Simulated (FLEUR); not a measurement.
# TbSe: which magnetic order is lowest, part 2 of 3

Aim: find out whether TbSe carries moments, and which collinear order costs least.

FLEUR MaX-R8.1; PBE with U = 6 eV on Tb f; all-electron FLAPW, Dirac cores, scalar-relativistic bands.

So far, largest spin moment in the muffin-tin sphere (μB): step 2 (start 1: ferro +) 6.03.

## Step 3: Run 2 (antiferro q=(0,1/2,1/2) +-)

Reversing part of the moments tests the sign of the couplings between them.

The cell is doubled to 4 atoms to hold this order. The mesh is halved along the doubled vector, so that both cells sample the same points. The k list default-1 (kpts.xml, not shown) is a Γ-centred 6×3×6 mesh.

File inp.xml:

```
<?xml version="1.0" encoding="UTF-8" standalone="no"?>
<fleurInput fleurInputVersion="0.39">
   <comment>
      TbSe
   </comment>
   <calculationSetup>
      <cutoffs Kmax="3.6" Gmax="10.8" GmaxXC="10.8" numbands="0"/>
      <scfLoop itmax="130" minDistance="0.0001" maxIterBroyd="15" imix="Anderson" alpha="0.05" precondParam="0.0" spinf="2.0" sdNocoIR="T"/>
      <coreElectrons ctail="T" frcor="F" kcrel="0" coretail_lmax="0"/>
      <xcFunctional name="pbe" relativisticCorrections="F"/>
      <magnetism jspins="2"/>
      <soc l_soc="F" theta="0.0" phi="0.0" spav="F"/>
      <expertModes spex="0" secvar="F"/>
      <geometryOptimization l_f="F" forcealpha="1.0" forcemix="BFGS" epsdisp="0.00001" epsforce="0.00001"/>
      <ldaU l_linMix="F" mixParam="0.05" spinf="1.0"/>
   </calculationSetup>
   <cell>
      <bzIntegration valenceElectrons="70.0" mode="hist" fermiSmearingEnergy="0.00183747">
         <kPointListSelection listName="default-1"/>
         <xi:include xmlns:xi="http://www.w3.org/2001/XInclude" href="kpts.xml"> </xi:include>
      </bzIntegration>
      <xi:include xmlns:xi="http://www.w3.org/2001/XInclude" href="sym.xml"> </xi:include>
      <bulkLattice scale="1.0">
         <bravaisMatrix>
            <row-1>    0.0000000000000000     5.4244588406642995     5.4244588406642995</row-1>
            <row-2>   10.8489176813285990     0.0000000000000000    10.8489176813285990</row-2>
            <row-3>   10.8489176813285990     5.4244588406642995     5.4244588406642995</row-3>
         </bravaisMatrix>
      </bulkLattice>
   </cell>
   <atomSpecies>
      <species name="Terbium (T6.001" element="Tb" atomicNumber="65">
         <mtSphere radius="2.64" gridPoints="873" logIncrement="0.015"/>
         <atomicCutoffs lmax="10" lnonsphr="8"/>
         <electronConfig flipSpins="F">
            <coreConfig>(1s1/2) (2s1/2) (2p1/2) (2p3/2) (3s1/2) (3p1/2) (3p3/2) (4s1/2) (3d3/2) (3d5/2) (4p1/2) (4p3/2) (4d3/2) (4d5/2)</coreConfig>
            <valenceConfig>(5s1/2) (5p1/2) (5p3/2) (6s1/2) (4f5/2) (4f7/2)</valenceConfig>
            <stateOccupation state="(4f5/2)" spinUp="3.0" spinDown="0.8571428571429"/>
            <stateOccupation state="(4f7/2)" spinUp="4.0" spinDown="1.1428571428571"/>
         </electronConfig>
         <energyParameters s="6" p="6" d="5" f="4"/>
         <ldaU l="3" U="6.0" J="0.0" l_amf="F"/>
         <lo type="SCLO" l="0" n="5" eDeriv="0"/>
         <lo type="SCLO" l="1" n="5" eDeriv="0"/>
      </species>
      <species name="Terbium (T-6.001" element="Tb" atomicNumber="65">
         <mtSphere radius="2.64" gridPoints="873" logIncrement="0.015"/>
         <atomicCutoffs lmax="10" lnonsphr="8"/>
         <electronConfig flipSpins="F">
            <coreConfig>(1s1/2) (2s1/2) (2p1/2) (2p3/2) (3s1/2) (3p1/2) (3p3/2) (4s1/2) (3d3/2) (3d5/2) (4p1/2) (4p3/2) (4d3/2) (4d5/2)</coreConfig>
            <valenceConfig>(5s1/2) (5p1/2) (5p3/2) (6s1/2) (4f5/2) (4f7/2)</valenceConfig>
            <stateOccupation state="(4f5/2)" spinUp="0.8571428571429" spinDown="3.0"/>
            <stateOccupation state="(4f7/2)" spinUp="1.1428571428571" spinDown="4.0"/>
         </electronConfig>
         <energyParameters s="6" p="6" d="5" f="4"/>
         <ldaU l="3" U="6.0" J="0.0" l_amf="F"/>
         <lo type="SCLO" l="0" n="5" eDeriv="0"/>
         <lo type="SCLO" l="1" n="5" eDeriv="0"/>
      </species>
      <species name="Selenium (Se)" element="Se" atomicNumber="34">
         <mtSphere radius="2.64" gridPoints="873" logIncrement="0.014"/>
         <atomicCutoffs lmax="10" lnonsphr="8"/>
         <electronConfig flipSpins="F">
            <coreConfig>(1s1/2) (2s1/2) (2p1/2) (2p3/2) (3s1/2) (3p1/2) (3p3/2)</coreConfig>
            <valenceConfig>(4s1/2) (3d3/2) (3d5/2) (4p1/2) (4p3/2)</valenceConfig>
            <stateOccupation state="(4p1/2)" spinUp="0.666667" spinDown="0.666667"/>
            <stateOccupation state="(4p3/2)" spinUp="1.333333" spinDown="1.333333"/>
         </electronConfig>
         <energyParameters s="4" p="4" d="3" f="4"/>
      </species>
   </atomSpecies>
   <atomGroups>
      <atomGroup species="Terbium (T6.001">
         <relPos label="                   1">.0000000000 .0000000000 .0000000000</relPos>
         <force calculate="T" relaxXYZ="TTT"/>
      </atomGroup>
      <atomGroup species="Terbium (T-6.001">
         <relPos label="                   2">.0000000000 1.000/2.000 .0000000000</relPos>
         <force calculate="T" relaxXYZ="TTT"/>
      </atomGroup>
      <atomGroup species="Selenium (Se)">
         <relPos label="                   3">1.000/2.000 .0000000000 1.000/2.000</relPos>
         <force calculate="T" relaxXYZ="TTT"/>
      </atomGroup>
      <atomGroup species="Selenium (Se)">
         <relPos label="                   4">1.000/2.000 1.000/2.000 1.000/2.000</relPos>
         <force calculate="T" relaxXYZ="TTT"/>
      </atomGroup>
   </atomGroups>
   <output dos="F" band="F" slice="F">
      <bandDOS minEnergy="-.5*Htr" maxEnergy="0.5*Htr" sigma="0.015" storeEVData="T"/>
      <plotting iplot="0" polar="F">
         <plot TwoD="T" vec1="  1.0  0.0  0.0" vec2="  0.0  1.0  0.0" vec3="  0.0  0.0  1.0" zero="  0.0  0.0  0.0" file="plot"/>
      </plotting>
      <moessbauerParams electricFieldGradient="F" isomerShift="F" coreHyperfine="F" valenceHyperfine="F"/>
   </output>
</fleurInput>
```

File crystal.txt:

```
TbSe
&input film=F cartesian=F /
0.00000000000  2.87050000000  2.87050000000
5.74100000000  0.00000000000  5.74100000000
5.74100000000  2.87050000000  2.87050000000
1.8897261246
1.0 1.0 1.0

4
65 0.00000000000  0.00000000000  0.00000000000 : 6.001
65 0.00000000000  0.50000000000  0.00000000000 : -6.001
34 0.50000000000  0.00000000000  0.50000000000
34 0.50000000000  0.50000000000  0.50000000000

&kpt div1=6 div2=3 div3=6 gamma=T /
```

Run with:

```bash
$ OMP_NUM_THREADS=1 inpgen -f crystal.txt > inpgen.log  # inp.xml is then edited as shown
$ OMP_NUM_THREADS=1 mpirun -n 4 fleur_MPI > fleur.log
```

What it wrote:

```text
[banner, memory and clock lines left out]
Welcome to FLEUR        (www.flapw.de)
      MaX-Release 8.1          (www.max-centre.eu)

 ========== k-point set info ==========
 Selected k-point list: default-1
 k-point list type: mesh
 0 x 0 x 0
 Number of k points: 36

 ------------Calculation Setup---------------------------
 Number of PE/node        :            4
 Number of OMP-threads    :            1
 k-points in parallel     :            4
 pe's per k-point         :            1
 No of k-point loops      :            9
 Eigenvalue solver        :       lapack
 Number of basis functions:          537
 Approximate size of matrices (H+S) per k-point:         0.004 GB
 Iteration:     1   Distance:      34.27880438 me/bohr^3
 Iteration:     2   Distance:      33.02541665 me/bohr^3
 Iteration:     3   Distance:      30.16300469 me/bohr^3
 Iteration:     4   Distance:      28.79801519 me/bohr^3
 Iteration:     5   Distance:      17.73194243 me/bohr^3
 Iteration:     6   Distance:       2.81600912 me/bohr^3
 Iteration:     7   Distance:       2.77351030 me/bohr^3
 Iteration:     8   Distance:       1.11127127 me/bohr^3
 Iteration:     9   Distance:       1.10088913 me/bohr^3
 Iteration:    10   Distance:       0.86473253 me/bohr^3
 Iteration:    11   Distance:       0.59662398 me/bohr^3
 Iteration:    12   Distance:       0.57255564 me/bohr^3
 Iteration:    13   Distance:       0.48011604 me/bohr^3
 Iteration:    14   Distance:       0.36877883 me/bohr^3
 Iteration:    15   Distance:       0.17682217 me/bohr^3
 Iteration:    16   Distance:       0.16785621 me/bohr^3
 Iteration:    17   Distance:       0.10642889 me/bohr^3
 Iteration:    18   Distance:       0.02619260 me/bohr^3
 Iteration:    19   Distance:       0.01561326 me/bohr^3
 Iteration:    20   Distance:       0.00504808 me/bohr^3
 Iteration:    21   Distance:       0.00746095 me/bohr^3
 Iteration:    22   Distance:       0.00249194 me/bohr^3
 Iteration:    23   Distance:       0.00022047 me/bohr^3
 Iteration:    24   Distance:       0.00019310 me/bohr^3
 Iteration:    25   Distance:       0.00005254 me/bohr^3

 ********************************************************************
 Run finished successfully
 Stop message:
   all done
 ********************************************************************

--- out.xml (last complete iteration) ---
<iteration numberForCurrentRun="   25" overallNumber="   25">
         [... left out ...]
         <bandgap value="0.0027166769" units="eV"/>
         <sumValenceSingleParticleEnergies value="-35.5866997372" units="Htr"/>
         <FermiEnergy value="0.4111789344" units="Htr"/>
         <valenceDensity>
            <mtCharges spin="1">
               <mtCharge atomType="1" total="11.4634820" s="1.0500041" p="2.9484129" d="0.4911925" f="6.9709732"/>
               <mtCharge atomType="2" total="5.3927713" s="1.0429407" p="2.9277059" d="0.3520412" f="1.0671499"/>
               <mtCharge atomType="3" total="7.6856692" s="0.8634970" p="1.7981034" d="5.0144618" f="0.0070276"/>
               <mtCharge atomType="4" total="7.6744413" s="0.8625692" p="1.7857283" d="5.0155996" f="0.0076925"/>
            </mtCharges>
            <mtCharges spin="2">
               <mtCharge atomType="1" total="5.3927711" s="1.0429407" p="2.9277059" d="0.3520412" f="1.0671498"/>
               <mtCharge atomType="2" total="11.4634821" s="1.0500041" p="2.9484129" d="0.4911926" f="6.9709732"/>
               <mtCharge atomType="3" total="7.6744413" s="0.8625692" p="1.7857283" d="5.0155996" f="0.0076925"/>
               <mtCharge atomType="4" total="7.6856692" s="0.8634970" p="1.7981034" d="5.0144617" f="0.0070276"/>
            </mtCharges>
            <spinDependentCharge spin="1" total="35.0000000" interstitial="2.7836362" mtSpheres="32.2163638"/>
            <spinDependentCharge spin="2" total="35.0000000" interstitial="2.7836362" mtSpheres="32.2163637"/>
            <totalCharge value="70.0000000000"/>
         </valenceDensity>
         [... left out ...]
         <magneticMomentsInMTSpheres units="muBohr">
            <globalMagMoment atomType="1" vec="0.00000   0.00000   6.07071"/>
            <localMagMoment atomType="1" vec="0.00000   0.00000   6.07071"/>
            <globalMagMoment atomType="2" vec="0.00000   0.00000  -6.07071"/>
            <localMagMoment atomType="2" vec="0.00000   0.00000  -6.07071"/>
            <globalMagMoment atomType="3" vec="0.00000   0.00000   0.01123"/>
            <localMagMoment atomType="3" vec="0.00000   0.00000   0.01123"/>
            <globalMagMoment atomType="4" vec="0.00000   0.00000  -0.01123"/>
            <localMagMoment atomType="4" vec="0.00000   0.00000  -0.01123"/>
         </magneticMomentsInMTSpheres>
         [... left out ...]
         <totalEnergy value="   -28298.8484789322" units="Htr">
            <sumOfEigenvalues value="   -17216.2104570877">
               <coreElectrons value="-17180.6237573505"/>
               <valenceElectrons value="-35.5866997372"/>
            </sumOfEigenvalues>
            <densityCoulombPotentialIntegral value="-46925.5575452960"/>
            <densityEffectivePotentialIntegral value="-47828.0574544109"/>
            <chargeDenXCDenIntegral value="-691.1654981527"/>
            <FockExchangeEnergyValence value="0.0000000000"/>
            <FockExchangeEnergyCore value="0.0000000000"/>
         [... left out ...]
            <dftUCorrection value="-1.7467060974"/>
            <tkbTimesEntropy value="0.0005522340"/>
            <freeEnergy value="-28298.8490311662"/>
            <extrapolationTo0K value="-28298.8487550492"/>
         </totalEnergy>
         [... left out ...]
         <ldaUDensityMatrixConvergence>
            <distance spin="1" distance="0.000002"/>
            <distance spin="2" distance="0.000002"/>
         </ldaUDensityMatrixConvergence>
         <densityConvergence units="me/bohr^3">
            <chargeDensity spin="1" distance="0.0000297665"/>
            <chargeDensity spin="2" distance="0.0000296919"/>
            <overallChargeDensity distance="0.0000278324"/>
            <spinDensity distance="0.0000525420"/>
         </densityConvergence>
      </iteration>
```

It took 1.8 min on 4 MPI ranks of Arm Neoverse V1, shared host; peak memory 0.49 GiB; 7.2 min of CPU time.

Spin moment in the muffin-tin sphere by atom:

| atom | spin moment in the muffin-tin sphere (μB) |
| --- | --- |
| Tb1 | 6.07 |
| Tb2 | -6.07 |
| Se3 | 0.01 |
| Se4 | -0.01 |

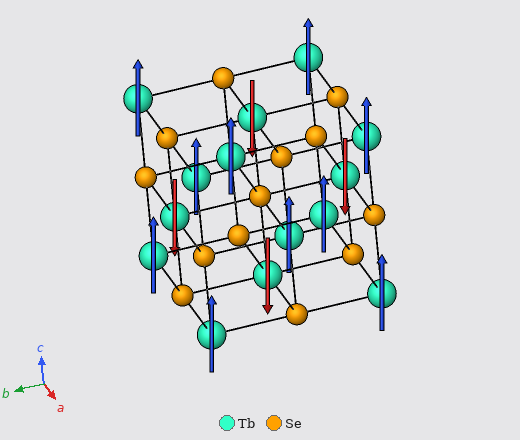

Spin moment in the muffin-tin sphere as arrows, the longest 6.07 μB. Up and down stand for the sign. Arrows give size and sign along the axis of quantisation, drawn up and down the page. The two directions have two colours. Some periodic images of atoms are drawn too.

Read from the output:

- free energy: -770050.9113 eV
- program's band gap on this mesh (in a metal only a level spacing): 0.002717 eV
- magnetization: 0 μB
- final state: antiferromagnetic

It lies 8.93 meV a seeded atom under the first start, and its largest moment is 6.07 μB against 6.03 μB.

## Step 4: Order 3, typed as antiferro q=(0,0,1/2) +-

Another pattern of signs weighs the neighbour shells otherwise.

The cell is doubled to 4 atoms to hold this order. The mesh is halved along the doubled vector, so that both cells sample the same points. The k list default-1 (kpts.xml, not shown) is a Γ-centred 6×6×3 mesh.

inp.xml: that of step 3 with these lines changed.

```diff
@@ -25,4 +25,4 @@
             <row-1>    0.0000000000000000     5.4244588406642995     5.4244588406642995</row-1>
-            <row-2>   10.8489176813285990     0.0000000000000000    10.8489176813285990</row-2>
-            <row-3>   10.8489176813285990     5.4244588406642995     5.4244588406642995</row-3>
+            <row-2>    5.4244588406642995     0.0000000000000000     5.4244588406642995</row-2>
+            <row-3>   10.8489176813285990    10.8489176813285990     0.0000000000000000</row-3>
          </bravaisMatrix>
@@ -77,3 +77,3 @@
       <atomGroup species="Terbium (T-6.001">
-         <relPos label="                   2">.0000000000 1.000/2.000 .0000000000</relPos>
+         <relPos label="                   2">.0000000000 .0000000000 1.000/2.000</relPos>
          <force calculate="T" relaxXYZ="TTT"/>
@@ -81,7 +81,4 @@
       <atomGroup species="Selenium (Se)">
-         <relPos label="                   3">1.000/2.000 .0000000000 1.000/2.000</relPos>
-         <force calculate="T" relaxXYZ="TTT"/>
-      </atomGroup>
-      <atomGroup species="Selenium (Se)">
-         <relPos label="                   4">1.000/2.000 1.000/2.000 1.000/2.000</relPos>
+         <relPos label="                   3">1.000/2.000 1.000/2.000 1.000/4.000</relPos>
+         <relPos label="                   4">1.000/2.000 1.000/2.000 -1.000/4.000</relPos>
          <force calculate="T" relaxXYZ="TTT"/>
```

File crystal.txt:

```
TbSe
&input film=F cartesian=F /
0.00000000000  2.87050000000  2.87050000000
2.87050000000  0.00000000000  2.87050000000
5.74100000000  5.74100000000  0.00000000000
1.8897261246
1.0 1.0 1.0

4
65 0.00000000000  0.00000000000  0.00000000000 : 6.001
65 0.00000000000  0.00000000000  0.50000000000 : -6.001
34 0.50000000000  0.50000000000  0.25000000000
34 0.50000000000  0.50000000000  0.75000000000

&kpt div1=6 div2=6 div3=3 gamma=T /
```

What it wrote:

```text
[banner, memory and clock lines left out]
Welcome to FLEUR        (www.flapw.de)
      MaX-Release 8.1          (www.max-centre.eu)

 ========== k-point set info ==========
 Selected k-point list: default-1
 k-point list type: mesh
 0 x 0 x 0
 Number of k points: 36

 [... set-up left out ...]
 Iteration:     1   Distance:      34.28900222 me/bohr^3
 Iteration:     2   Distance:      33.05114326 me/bohr^3
 Iteration:     3   Distance:      30.21328727 me/bohr^3
 Iteration:     4   Distance:      28.55298450 me/bohr^3
 Iteration:     5   Distance:      18.26349973 me/bohr^3
[...]
[... left out ...]
            <freeEnergy value="-28298.8504719769"/>
            <extrapolationTo0K value="-28298.8503013105"/>
         </totalEnergy>
         [... left out ...]
         <ldaUDensityMatrixConvergence>
            <distance spin="1" distance="0.000007"/>
            <distance spin="2" distance="0.000008"/>
         </ldaUDensityMatrixConvergence>
         <densityConvergence units="me/bohr^3">
            <chargeDensity spin="1" distance="0.0000442111"/>
            <chargeDensity spin="2" distance="0.0000734244"/>
            <overallChargeDensity distance="0.0000701343"/>
            <spinDensity distance="0.0000988570"/>
         </densityConvergence>
      </iteration>
```

Run time: 2 min. Hardware: 4 MPI ranks; peak memory 0.48 GiB; 8 min of CPU time.

Spin moment in the muffin-tin sphere by atom:

| atom | spin moment in the muffin-tin sphere (μB) |
| --- | --- |
| Tb1 | 6.14 |
| Tb2 | -6.14 |
| Se3 | 0.00 |
| Se4 | 0.00 |

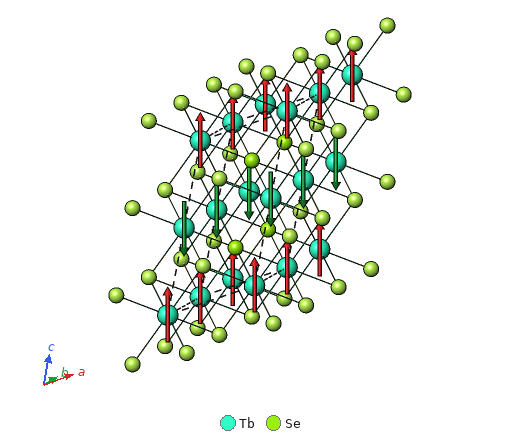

Spin moment in the muffin-tin sphere as arrows, the longest 6.14 μB. Up and down stand for the sign. Arrows give size and sign along the axis of quantisation, drawn up and down the page. The two directions have two colours. 1×2×1 cells are drawn. Some periodic images of atoms are drawn too.

Read from the output:

```yaml
free_energy: -770050.9505 eV
program_s_band_gap_on_this_mesh_in_a_metal_only_a_level_spacing: 0.003408 eV
magnetization: 0 μB
final_state: antiferromagnetic
```

It lies 28.5 meV a seeded atom under the first start, and its largest moment is 6.14 μB against 6.03 μB.

## Step 5: Energies of the orders

Free energies are divided by the number of seeded atoms, so that cells of unlike size compare. Wavevectors q in the names are fractions of the primitive cell's reciprocal vectors.

Orders:

| start | final state | typed order kept | energy over the lowest (meV a seeded atom) | largest sphere moment (μB) | net moment (μB a primitive cell) | mesh matched | CPU time (s) |
| --- | --- | --- | --- | --- | --- | --- | --- |
| ferro + | ferromagnetic | yes | 28.54 | 6.034 | 6.068 | yes | 65.97 |
| antiferro q=(0,1/2,1/2) +- | antiferromagnetic | yes | 19.6 | 6.071 | 0 | yes | 433.1 |
| antiferro q=(0,0,1/2) +- | antiferromagnetic | yes | 0 | 6.142 | 0 | yes | 477.2 |

(Continued in part 3 of 3.)

[Logs and program files are shortened in this print: banners, set-up blocks, solver, clock and traceback lines can be left out without a mark of their own.]

[Logs are printed without paths, hosts, clocks, repeated set-up lines and the standing remarks that a program may print on its own settings, such as how far it seeks lower states.]

[Hosts, paths, dates, database ids (printed as entryN), source tags and the programs' standing remarks are cut or masked in the printed files.]

[Where a cell is said to come from a database of computed structures, the database is the Materials Project.]
